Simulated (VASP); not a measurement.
# Structure of YGe

YGe (space group Cmcm, No. 63), with a = 4.222 Å, b = 10.596 Å and c = 3.933 Å. Cell and atoms were relaxed with PBEsol in VASP.

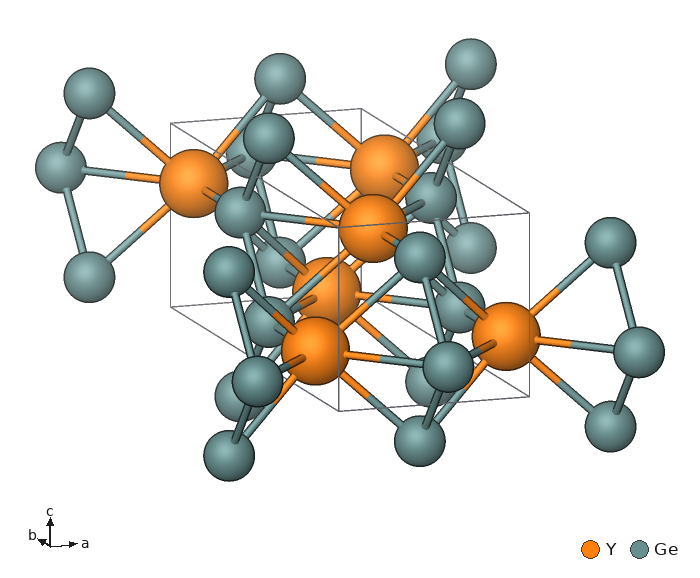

Thin lines mark the conventional cell. Atoms beyond the cell are drawn where they complete the neighbours of those inside.

Each Y has seven Ge neighbours, five at 2.94 Å and two at 3.17 Å. Each Ge is bound to two Ge and seven Y. The bonds link all atoms into one three-dimensional net.

With 4 formula units in a cell of 175.9 Å³ the density is 6.10 g/cm³. The run says nothing on whether this crystal structure is the stable one.

Run time: 2.9 min on 4 MPI ranks of AMD EPYC 9R14 (Zen 4), shared host (VASP, cell relaxation, PBEsol, YGe, 4 atoms, k-mesh 6×6×6, cutoff 410 eV).
